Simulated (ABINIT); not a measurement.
# The band structure of CH₄

CH₄, cubic, space group I4̄3m (No. 217), a = 4.958 Å. These bands were taken from an LDA calculation by ABINIT (a plane-wave cutoff of 1007 eV). Dots are the computed points. Zero is the top of the valence band.

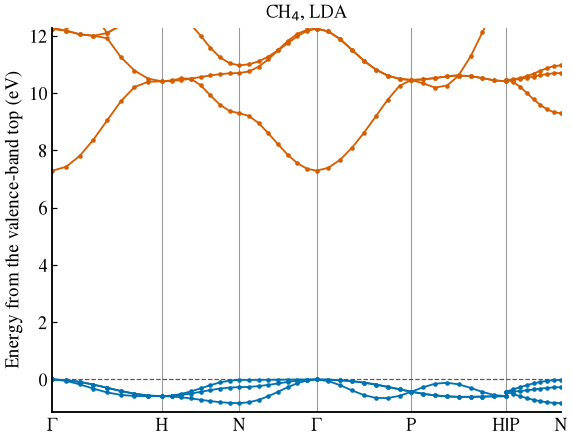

## Read from the plot

1. Where on the path does the valence band peak?
2. Where does the lowest empty state lie?
3. Is the gap on this path direct, and how large is it?

## Answers

1. At Γ.
2. At Γ.
3. Direct, 7.29 eV.

LDA as a rule gives too small a gap, so the measured one is probably larger. The structure is taken as given: this run doesn't tell whether it is the form that the compound takes at room conditions.

Measured cost of this study's runs, whether or not they are used above (ABINIT, LDA, H4C, 5 atoms, cutoff 37 Ha), all on 1 thread of Arm Neoverse V2, shared host:

| run | k-mesh | wall time |
| --- | --- | --- |
| SCF | 6×6×6 | 18 s |
| bands | – | 25 s |

Each time is that of one step. Some steps read the files of earlier runs, which need not all be listed here.
